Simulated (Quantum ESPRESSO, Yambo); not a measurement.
Two runs on RbBr (Fm-3m).

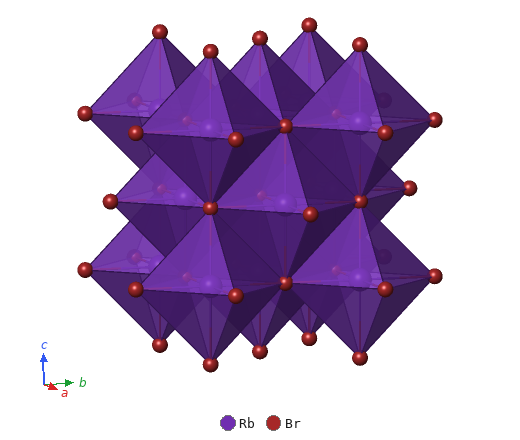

The structure (rubidium purple, bromine red). Some periodic images of atoms are drawn too.

The database entry behind the starting cell differs from later determinations by our own check (about 0.5 % short), so it need not match the best structure at ambient conditions.

```
Rb Br
1.0
     0.00000    3.42700    3.42700
     3.42700    0.00000    3.42700
     3.42700    3.42700    0.00000
Rb Br
1 1
Direct
  0.00000 0.00000 0.00000
  0.50000 0.50000 0.50000
```

The cell and positions come from the Crystallography Open Database and are kept as given unless a step says otherwise.

The first (Yambo, G0W0 on PBE, norm-conserving files, 4×4×4 mesh, 195 bands, screening to 197.3 eV, Godby-Needs plasmon pole) moved the gap on the mesh from 4.36 eV to 7.57 eV.

Q: What gap does the second give (Yambo, evGW0 on PBE, norm-conserving files, 4×4×4 mesh, 195 bands, screening to 197.3 eV, Godby-Needs plasmon pole, carried to self-consistency)?

7.82 eV, that is +0.25 eV from the first. Updating the levels in G widens the gap a little.

The many-body steps are scalar-relativistic: spin-orbit coupling is not in them.

Measured cost of this study's runs, whether or not they are used above (PBE, RbBr, 2 atoms, cutoff 76 Ry), all on 16 MPI ranks of AMD EPYC 7R43 (Zen 3), shared host:

| program | run | k-mesh | bands | wall time |
| --- | --- | --- | --- | --- |
| Quantum ESPRESSO's pw.x | SCF | 6×6×6 | – | 6.3 s |
| Quantum ESPRESSO's pw.x | states at fixed density | 4×4×4 | 195 | 8.1 s |

Each time is that of one step. Some steps read the files of earlier runs, which need not all be listed here.

[Paths, hosts, dates, memory and timing lines, banners, echoed tables and standing remarks are left out of the program output.]

[Logs are printed without paths, hosts, clocks, repeated set-up lines and the standing remarks that a program may print on its own settings, such as how far it seeks lower states.]

[Runs of the session that timed out or met a known fault of the program may be left out.]

[Hosts, paths, dates, database ids (printed as entryN), source tags and the programs' standing remarks are cut or masked in the printed files.]

[This study's Quantum ESPRESSO runs used version 7.5.]
